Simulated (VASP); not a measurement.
# The band structure of InSe, by element

InSe in the trigonal space group R3m; a = 4.000 Å and c = 24.950 Å. Computed with TB-mBJ in VASP (a plane-wave cutoff of 350 eV and 6 × 6 × 6 k-points). The size of the dots shows how much of each state lies on each element, as shares of the weight projected on atoms.

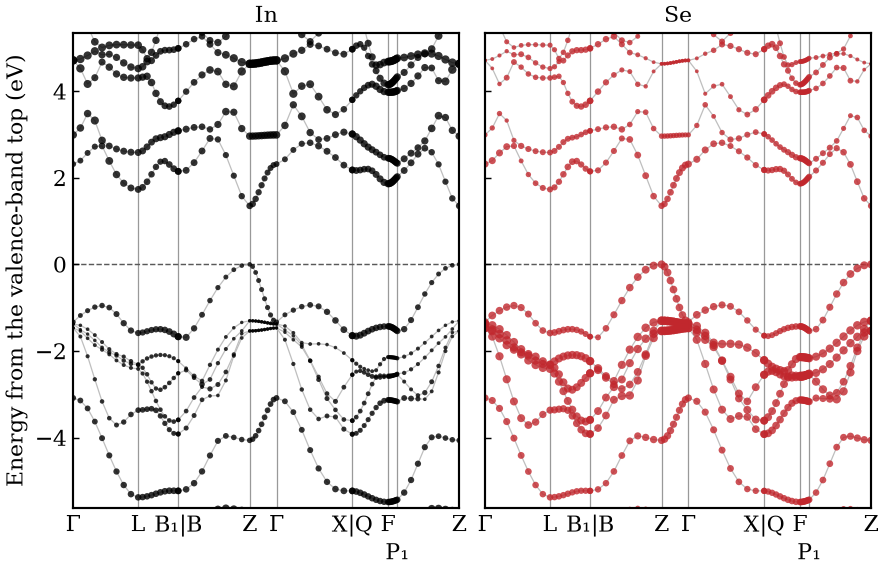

At the valence-band top, at Z, 75 % of the weight lies on Se and 25 % on In. At the conduction-band bottom, at Z, 52 % of the weight lies on In and 48 % on Se. Both band edges lie at Z on this path. The gap is 1.35 eV and direct on this path, to within 0.01 eV. No spin–orbit coupling is included, which for In changes the bands noticeably.

Measured cost: 10 min on 8 MPI ranks of AMD EPYC 7R43 (Zen 3), shared host (VASP, SCF and bands, TB-mBJ, InSe, 4 atoms, k-mesh 6×6×6, cutoff 350 eV).
